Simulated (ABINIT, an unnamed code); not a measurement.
# SrAlSiH (P3m1): the screening step of ABINIT by different routes

Aim: time the screening step for SrAlSiH (P3m1) over ranks and options.

Calculated with ABINIT 10.8.3; LDA and many-body steps on it, plane waves.

### 1. The starting structure

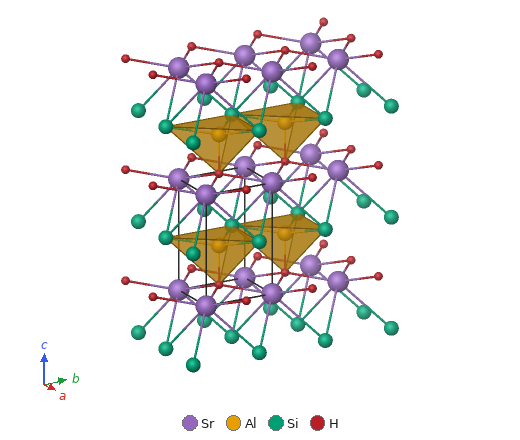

Start, viewed slightly off an axis; strontium purple, aluminium orange, silicon teal, hydrogen red. 1×2×2 cells are drawn. Some periodic images of atoms are drawn too.

Coordinates:

```cif
data_structure
_symmetry_space_group_name_H-M 'P 1'
_symmetry_Int_Tables_number 1
_cell_length_a 4.2294
_cell_length_b 4.2294
_cell_length_c 4.9648
_cell_angle_alpha 90.000
_cell_angle_beta 90.000
_cell_angle_gamma 120.000
_cell_volume 76.91
loop_
_atom_site_label
_atom_site_type_symbol
_atom_site_fract_x
_atom_site_fract_y
_atom_site_fract_z
_atom_site_occupancy
Sr1 Sr 0.00000 0.00000 0.00018 1
Al2 Al 0.66667 0.33333 0.46043 1
Si3 Si 0.33333 0.66667 0.55473 1
H4 H 0.66667 0.33333 0.10765 1
```

The cell and positions are those that the Materials Project relaxed with its own functionals (PBE, PBE+U or r2SCAN), kept fixed.

### 2. Base

This step: ABINIT 10.8.3; RPA screening on LDA, plane waves, norm-conserving pseudopotentials.

The RPA dielectric matrix is built and inverted for each q.

run.abi reads:

```
acell 3*1.0 Angstrom
rprim 
  4.229390707967 0.000000000008 0.000000000000
  -2.114695353990 3.662759795625 0.000000000000
  0.000000000000 0.000000000000 4.964784000000
ntypat 4
znucl 38 13 14 1
natom 4
typat 1 2 3 4
xred 
  0.000000000000 0.000000000000 0.000185000000
  0.666666666667 0.333333333333 0.460426000000
  0.333333333333 0.666666666667 0.554735000000
  0.666666666667 0.333333333333 0.107654000000
pp_dirpath "pseudos"
pseudos "Sr.upf, Al.upf, Si.upf, H.upf"
ecut 31
ngkpt 3 3 2
nshiftk 1
shiftk 0 0 0
kptopt 1
chksymbreak 0
istwfk *1
occopt 1
irdwfk 1
optdriver 3
nband 115
ecuteps 5.6
inclvkb 2
awtr 1
symchi 1
indata_prefix "in"
outdata_prefix "out"
tmpdata_prefix "tmp"
```

Run with:

```bash
OMP_NUM_THREADS=1 mpirun -n 56 abinit run.abi > log
```

Output:

```text
.Version 10.8.3 of ABINIT. v10.8.2 released Aug 2026.

 Symmetries : space group P3 m 1 (#156); Bravais hP (primitive hexag.)
[... echo of the input left out ...]
== DATASET  1 ==================================================================
-   mpi_nproc: 56, omp_nthreads: 1 (-1 if OMP is not activated)

--- !DatasetInfo
iteration_state: {dtset: 1, }
dimensions: {natom: 4, nkpt: 6, mband: 115, nsppol: 1, nspinor: 1, nspden: 1, mpw: 4308, }
cutoff_energies: {ecut:  31.0, pawecutdg:  -1.0, }
electrons: {nelect:   1.80000000E+01, charge:   0.00000000E+00, occopt:   1.00000000E+00, tsmear:   1.00000000E-02, }

 SCREENING: Calculation of the susceptibility and dielectric matrices

 Based on a program developped by R.W. Godby, V. Olevano, G. Onida, and L. Reining.
 Incorporated in ABINIT by V. Olevano, G.-M. Rignanese, and M. Torrent.
.Using double precision arithmetic ; gwpc =  8

[... cell and pseudopotentials left out ...]
--------------------------------------------------------------------------------

 ==== K-mesh for the wavefunctions ====
 Number of points in the irreducible wedge :     6
[... list of points left out ...]
 Together with  6 symmetry operations and time-reversal symmetry
 yields    18 points in the full Brillouin Zone.

 ==== Q-mesh for the screening function ====
 Number of points in the irreducible wedge :     6
[... list of points left out ...]
 Together with  6 symmetry operations and time-reversal symmetry
 yields    18 points in the full Brillouin Zone.

 setmesh: FFT mesh size selected  =    25x   25x   36
          total number of points  =        22500

 vcoul_init : cutoff-mode = AUXILIARY_FUNCTION
 q-points for optical limit:   1
     1)      0.000010    0.000020    0.000030

- screening: taking advantage of time-reversal symmetry
- Maximum band index for partially occupied states nbvw = 9
- Remaining bands to be divided among processors   nbcw = 106
- Number of bands treated by each node ~1

 Number of electrons calculated from density =   18.0000; Expected =   18.0000
 average of density, n =  0.034681
 r_s =    1.9023
 omega_plasma =   17.9639 [eV]

 calculating chi0 at frequencies [eV] :
  1    0.000000E+00    0.000000E+00
  2    0.000000E+00    1.796388E+01

--------------------------------------------------------------------------------
  q-point number  1        q = ( 0.000000, 0.000000, 0.000000) [r.l.u.]
--------------------------------------------------------------------------------
[... chi0 elements left out ...]
 For q-point:  0.000010 0.000020 0.000030
  dielectric constant =  21.3748
  dielectric constant without local fields =  24.1737

  Average fulfillment of the sum rule on Im[epsilon] for q-point    1 :     83.75  [%]
[... wings left out ...]
  q-point number  2        q = ( 0.333333, 0.000000, 0.000000) [r.l.u.]
--------------------------------------------------------------------------------
[... chi0 elements left out ...]
  Average fulfillment of the sum rule on Im[epsilon] for q-point    2 :     88.39  [%]

 [... 4 further q-points ...]
```

It took 10 s on 56 MPI ranks of Arm Neoverse N1, host not shared; peak memory 6.6 GiB.

This step gave:

```
ε∞ with local fields, on this mesh, along the program's q direction : 21.37
the same without local fields                                       : 24.17
plasma frequency                                                    : 17.96 eV
plane waves in the screening matrix                                 : 339
```

Local fields lower ε∞ by 12 %. On a Γ-centred mesh this coarse the value itself is usually too large, while a short band sum pulls it down.

### 3. Ranks (16 × 1)

run.abi is that of step 2.

Run with:

```bash
OMP_NUM_THREADS=1 mpirun -n 16 abinit run.abi > log
```

Output:

```text
.Version 10.8.3 of ABINIT. v10.8.2 released Aug 2026.

 Symmetries : space group P3 m 1 (#156); Bravais hP (primitive hexag.)
[... echo of the input left out ...]
== DATASET  1 ==================================================================
-   mpi_nproc: 16, omp_nthreads: 1 (-1 if OMP is not activated)

--- !DatasetInfo
iteration_state: {dtset: 1, }
dimensions: {natom: 4, nkpt: 6, mband: 115, nsppol: 1, nspinor: 1, nspden: 1, mpw: 4308, }
cutoff_energies: {ecut:  31.0, pawecutdg:  -1.0, }
[...]
--------------------------------------------------------------------------------
[... chi0 elements left out ...]
 For q-point:  0.000010 0.000020 0.000030
  dielectric constant =  21.3748
  dielectric constant without local fields =  24.1737

  Average fulfillment of the sum rule on Im[epsilon] for q-point    1 :     83.75  [%]
[... wings left out ...]
  q-point number  2        q = ( 0.333333, 0.000000, 0.000000) [r.l.u.]
--------------------------------------------------------------------------------
[... chi0 elements left out ...]
  Average fulfillment of the sum rule on Im[epsilon] for q-point    2 :     88.39  [%]

 [... 4 further q-points ...]
```

Run time: 11 s. Hardware: 16 MPI ranks; peak memory 2 GiB; 2.9 min of CPU time.

This step gave:

```
ε∞ with local fields, on this mesh, along the program's q direction : 21.37
the same without local fields                                       : 24.17
plasma frequency                                                    : 17.96 eV
plane waves in the screening matrix                                 : 339
```

### 4. Ranks (8 × 1)

run.abi is that of step 3.

Run with:

```bash
OMP_NUM_THREADS=1 mpirun -n 8 abinit run.abi > log
```

Output:

```text
.Version 10.8.3 of ABINIT. v10.8.2 released Aug 2026.

 Symmetries : space group P3 m 1 (#156); Bravais hP (primitive hexag.)
[... echo of the input left out ...]
== DATASET  1 ==================================================================
-   mpi_nproc: 8, omp_nthreads: 1 (-1 if OMP is not activated)

--- !DatasetInfo
iteration_state: {dtset: 1, }
dimensions: {natom: 4, nkpt: 6, mband: 115, nsppol: 1, nspinor: 1, nspden: 1, mpw: 4308, }
cutoff_energies: {ecut:  31.0, pawecutdg:  -1.0, }
[...]
--------------------------------------------------------------------------------
[... chi0 elements left out ...]
 For q-point:  0.000010 0.000020 0.000030
  dielectric constant =  21.3748
  dielectric constant without local fields =  24.1737

  Average fulfillment of the sum rule on Im[epsilon] for q-point    1 :     83.75  [%]
[... wings left out ...]
  q-point number  2        q = ( 0.333333, 0.000000, 0.000000) [r.l.u.]
--------------------------------------------------------------------------------
[... chi0 elements left out ...]
  Average fulfillment of the sum rule on Im[epsilon] for q-point    2 :     88.39  [%]

 [... 4 further q-points ...]
```

The job ended after 16 s (8 MPI ranks; peak memory 1.1 GiB).

This step gave:

```
ε∞ with local fields, on this mesh, along the program's q direction : 21.37
the same without local fields                                       : 24.17
plasma frequency                                                    : 17.96 eV
plane waves in the screening matrix                                 : 339
```

### 5. Ranks (4 × 1)

run.abi is that of step 4.

Run with:

```bash
OMP_NUM_THREADS=1 mpirun -n 4 abinit run.abi > log
```

Output:

```text
.Version 10.8.3 of ABINIT. v10.8.2 released Aug 2026.

 Symmetries : space group P3 m 1 (#156); Bravais hP (primitive hexag.)
[... echo of the input left out ...]
== DATASET  1 ==================================================================
-   mpi_nproc: 4, omp_nthreads: 1 (-1 if OMP is not activated)

--- !DatasetInfo
iteration_state: {dtset: 1, }
dimensions: {natom: 4, nkpt: 6, mband: 115, nsppol: 1, nspinor: 1, nspden: 1, mpw: 4308, }
cutoff_energies: {ecut:  31.0, pawecutdg:  -1.0, }
[...]
--------------------------------------------------------------------------------
[... chi0 elements left out ...]
 For q-point:  0.000010 0.000020 0.000030
  dielectric constant =  21.3748
  dielectric constant without local fields =  24.1737

  Average fulfillment of the sum rule on Im[epsilon] for q-point    1 :     83.75  [%]
[... wings left out ...]
  q-point number  2        q = ( 0.333333, 0.000000, 0.000000) [r.l.u.]
--------------------------------------------------------------------------------
[... chi0 elements left out ...]
  Average fulfillment of the sum rule on Im[epsilon] for q-point    2 :     88.39  [%]

 [... 4 further q-points ...]
```

Run time: 26 s. Hardware: 4 MPI ranks; peak memory 0.69 GiB; 1.7 min of CPU time.

Numbers from this step:

```
ε∞ with local fields, on this mesh, along the program's q direction : 21.37
the same without local fields                                       : 24.17
plasma frequency                                                    : 17.96 eV
plane waves in the screening matrix                                 : 339
```

### 6. Ranks (2 × 1)

run.abi is that of step 5.

Run with:

```bash
OMP_NUM_THREADS=1 mpirun -n 2 abinit run.abi > log
```

Output:

```text
.Version 10.8.3 of ABINIT. v10.8.2 released Aug 2026.

 Symmetries : space group P3 m 1 (#156); Bravais hP (primitive hexag.)
[... echo of the input left out ...]
== DATASET  1 ==================================================================
-   mpi_nproc: 2, omp_nthreads: 1 (-1 if OMP is not activated)

--- !DatasetInfo
iteration_state: {dtset: 1, }
dimensions: {natom: 4, nkpt: 6, mband: 115, nsppol: 1, nspinor: 1, nspden: 1, mpw: 4308, }
cutoff_energies: {ecut:  31.0, pawecutdg:  -1.0, }
[...]
--------------------------------------------------------------------------------
[... chi0 elements left out ...]
 For q-point:  0.000010 0.000020 0.000030
  dielectric constant =  21.3748
  dielectric constant without local fields =  24.1737

  Average fulfillment of the sum rule on Im[epsilon] for q-point    1 :     83.75  [%]
[... wings left out ...]
  q-point number  2        q = ( 0.333333, 0.000000, 0.000000) [r.l.u.]
--------------------------------------------------------------------------------
[... chi0 elements left out ...]
  Average fulfillment of the sum rule on Im[epsilon] for q-point    2 :     88.39  [%]

 [... 4 further q-points ...]
```

It took 45 s on 2 MPI ranks; peak memory 0.49 GiB; 90 s of CPU time.

This step gave:

```
ε∞ with local fields, on this mesh, along the program's q direction : 21.37
the same without local fields                                       : 24.17
plasma frequency                                                    : 17.96 eV
plane waves in the screening matrix                                 : 339
```

### 7. Ranks (1 × 1)

run.abi is that of step 6.

Run with:

```bash
OMP_NUM_THREADS=1 abinit run.abi > log
```

Output:

```text
.Version 10.8.3 of ABINIT. v10.8.2 released Aug 2026.

 Symmetries : space group P3 m 1 (#156); Bravais hP (primitive hexag.)
[... echo of the input left out ...]
== DATASET  1 ==================================================================
-   mpi_nproc: 1, omp_nthreads: 1 (-1 if OMP is not activated)

--- !DatasetInfo
iteration_state: {dtset: 1, }
dimensions: {natom: 4, nkpt: 6, mband: 115, nsppol: 1, nspinor: 1, nspden: 1, mpw: 4308, }
cutoff_energies: {ecut:  31.0, pawecutdg:  -1.0, }
[...]
--------------------------------------------------------------------------------
[... chi0 elements left out ...]
 For q-point:  0.000010 0.000020 0.000030
  dielectric constant =  21.3748
  dielectric constant without local fields =  24.1737

  Average fulfillment of the sum rule on Im[epsilon] for q-point    1 :     83.75  [%]
[... wings left out ...]
  q-point number  2        q = ( 0.333333, 0.000000, 0.000000) [r.l.u.]
--------------------------------------------------------------------------------
[... chi0 elements left out ...]
  Average fulfillment of the sum rule on Im[epsilon] for q-point    2 :     88.39  [%]

 [... 4 further q-points ...]
```

Run time: 85 s. Hardware: 1 MPI rank; peak memory 0.37 GiB.

This step gave:

| Item | Value |
| --- | --- |
| ε∞ with local fields, on this mesh, along the program's q direction | 21.37 |
| the same without local fields | 24.17 |
| plasma frequency | 17.96 eV |
| plane waves in the screening matrix | 339 |

### 8. Threads in place of ranks (14 × 4)

run.abi is that of step 7.

Run with:

```bash
OMP_NUM_THREADS=4 mpirun -n 14 abinit run.abi > log
```

Output:

```text
.Version 10.8.3 of ABINIT. v10.8.2 released Aug 2026.

 Symmetries : space group P3 m 1 (#156); Bravais hP (primitive hexag.)
[... echo of the input left out ...]
== DATASET  1 ==================================================================
-   mpi_nproc: 14, omp_nthreads: 4 (-1 if OMP is not activated)

--- !DatasetInfo
iteration_state: {dtset: 1, }
dimensions: {natom: 4, nkpt: 6, mband: 115, nsppol: 1, nspinor: 1, nspden: 1, mpw: 4308, }
cutoff_energies: {ecut:  31.0, pawecutdg:  -1.0, }
[...]
--------------------------------------------------------------------------------
[... chi0 elements left out ...]
 For q-point:  0.000010 0.000020 0.000030
  dielectric constant =  21.3748
  dielectric constant without local fields =  24.1737

  Average fulfillment of the sum rule on Im[epsilon] for q-point    1 :     83.75  [%]
[... wings left out ...]
  q-point number  2        q = ( 0.333333, 0.000000, 0.000000) [r.l.u.]
--------------------------------------------------------------------------------
[... chi0 elements left out ...]
  Average fulfillment of the sum rule on Im[epsilon] for q-point    2 :     88.39  [%]

 [... 4 further q-points ...]
```

The job ended after 12 s (14 MPI ranks; peak memory 1.8 GiB; 3.3 min of CPU time).

This step gave:

```
ε∞ with local fields, on this mesh, along the program's q direction : 21.37
the same without local fields                                       : 24.17
plasma frequency                                                    : 17.96 eV
plane waves in the screening matrix                                 : 339
```

### 9. No symmetry

run.abi, as its differences from that of step 8:

```diff
@@ -30,3 +30,3 @@
 awtr 1
-symchi 1
+symchi 0
 indata_prefix "in"
```

Run with:

```bash
OMP_NUM_THREADS=1 mpirun -n 56 abinit run.abi > log
```

Output:

```text
.Version 10.8.3 of ABINIT. v10.8.2 released Aug 2026.

 Symmetries : space group P3 m 1 (#156); Bravais hP (primitive hexag.)
[... echo of the input left out ...]
== DATASET  1 ==================================================================
-   mpi_nproc: 56, omp_nthreads: 1 (-1 if OMP is not activated)

--- !DatasetInfo
iteration_state: {dtset: 1, }
dimensions: {natom: 4, nkpt: 6, mband: 115, nsppol: 1, nspinor: 1, nspden: 1, mpw: 4308, }
cutoff_energies: {ecut:  31.0, pawecutdg:  -1.0, }
[...]
--------------------------------------------------------------------------------
[... chi0 elements left out ...]
 For q-point:  0.000010 0.000020 0.000030
  dielectric constant =  21.3748
  dielectric constant without local fields =  24.1737

  Average fulfillment of the sum rule on Im[epsilon] for q-point    1 :     83.75  [%]
[... wings left out ...]
  q-point number  2        q = ( 0.333333, 0.000000, 0.000000) [r.l.u.]
--------------------------------------------------------------------------------
[... chi0 elements left out ...]
  Average fulfillment of the sum rule on Im[epsilon] for q-point    2 :     88.39  [%]

 [... 4 further q-points ...]
```

Run time: 13 s. Hardware: 56 MPI ranks; peak memory 7.7 GiB; 12 min of CPU time.

This step gave:

* ε∞ with local fields, on this mesh, along the program's q direction: 21.37
* the same without local fields: 24.17
* plasma frequency: 17.96 eV
* plane waves in the screening matrix: 339

### 10. No time reversal

run.abi, as its differences from that of step 9:

```diff
@@ -29,4 +29,4 @@
 inclvkb 2
-awtr 1
-symchi 0
+awtr 0
+symchi 1
 indata_prefix "in"
```

Output:

```text
.Version 10.8.3 of ABINIT. v10.8.2 released Aug 2026.

 Symmetries : space group P3 m 1 (#156); Bravais hP (primitive hexag.)
[... echo of the input left out ...]
== DATASET  1 ==================================================================
-   mpi_nproc: 56, omp_nthreads: 1 (-1 if OMP is not activated)

--- !DatasetInfo
iteration_state: {dtset: 1, }
dimensions: {natom: 4, nkpt: 6, mband: 115, nsppol: 1, nspinor: 1, nspden: 1, mpw: 4308, }
cutoff_energies: {ecut:  31.0, pawecutdg:  -1.0, }
[...]
--------------------------------------------------------------------------------
[... chi0 elements left out ...]
 For q-point:  0.000010 0.000020 0.000030
  dielectric constant =  21.3748
  dielectric constant without local fields =  24.1737

  Average fulfillment of the sum rule on Im[epsilon] for q-point    1 :     83.75  [%]
[... wings left out ...]
  q-point number  2        q = ( 0.333333, 0.000000, 0.000000) [r.l.u.]
--------------------------------------------------------------------------------
[... chi0 elements left out ...]
  Average fulfillment of the sum rule on Im[epsilon] for q-point    2 :     88.39  [%]

 [... 4 further q-points ...]
```

Wall time 10 s (56 MPI ranks); peak memory 6.6 GiB; 9.2 min of CPU time.

Numbers from this step:

```yaml
eps_infinity_with_local_fields_on_this_mesh_along_the_program_s_q_direction: 21.37
the_same_without_local_fields: 24.17
plasma_frequency: 17.96 eV
plane_waves_in_the_screening_matrix: 339
```

### 11. Work shared over k-points

run.abi, as its differences from that of step 10:

```diff
@@ -29,4 +29,5 @@
 inclvkb 2
-awtr 0
+awtr 1
 symchi 1
+gwpara 1
 indata_prefix "in"
```

Output:

```text
.Version 10.8.3 of ABINIT. v10.8.2 released Aug 2026.

 Symmetries : space group P3 m 1 (#156); Bravais hP (primitive hexag.)
[... echo of the input left out ...]
== DATASET  1 ==================================================================
-   mpi_nproc: 56, omp_nthreads: 1 (-1 if OMP is not activated)

--- !DatasetInfo
iteration_state: {dtset: 1, }
dimensions: {natom: 4, nkpt: 6, mband: 115, nsppol: 1, nspinor: 1, nspden: 1, mpw: 4308, }
cutoff_energies: {ecut:  31.0, pawecutdg:  -1.0, }
[...]
--------------------------------------------------------------------------------
[... chi0 elements left out ...]
 For q-point:  0.000010 0.000020 0.000030
  dielectric constant =  21.3748
  dielectric constant without local fields =  24.1737

  Average fulfillment of the sum rule on Im[epsilon] for q-point    1 :     83.75  [%]
[... wings left out ...]
  q-point number  2        q = ( 0.333333, 0.000000, 0.000000) [r.l.u.]
--------------------------------------------------------------------------------
[... chi0 elements left out ...]
  Average fulfillment of the sum rule on Im[epsilon] for q-point    2 :     88.39  [%]

 [... 4 further q-points ...]
```

It took 11 s on 56 MPI ranks; peak memory 12 GiB.

Numbers from this step:

```
ε∞ with local fields, on this mesh, along the program's q direction : 21.37
the same without local fields                                       : 24.17
plasma frequency                                                    : 17.96 eV
plane waves in the screening matrix                                 : 339
```

(Continued in part 2 of 2.)

[Paths, hosts, dates, memory and timing lines, banners, echoed tables and standing remarks are left out of the program output.]

[Logs are printed without paths, hosts, clocks, repeated set-up lines and the standing remarks that a program may print on its own settings, such as how far it seeks lower states.]

[Runs of the session that timed out or met a known fault of the program may be left out.]

[Hosts, paths, dates, database ids (printed as entryN), source tags and the programs' standing remarks are cut or masked in the printed files.]

[G0W0 gaps are taken among the corrected bands and points alone; a level outside them can change the order at an edge.]

[Where the unnamed code stands beside ABINIT at settings called matched, ABINIT's density can come from a denser mesh and the files from another edition; pairs whose starting gaps differed by over 0.03 eV were left out, so agreement reads better than it is.]
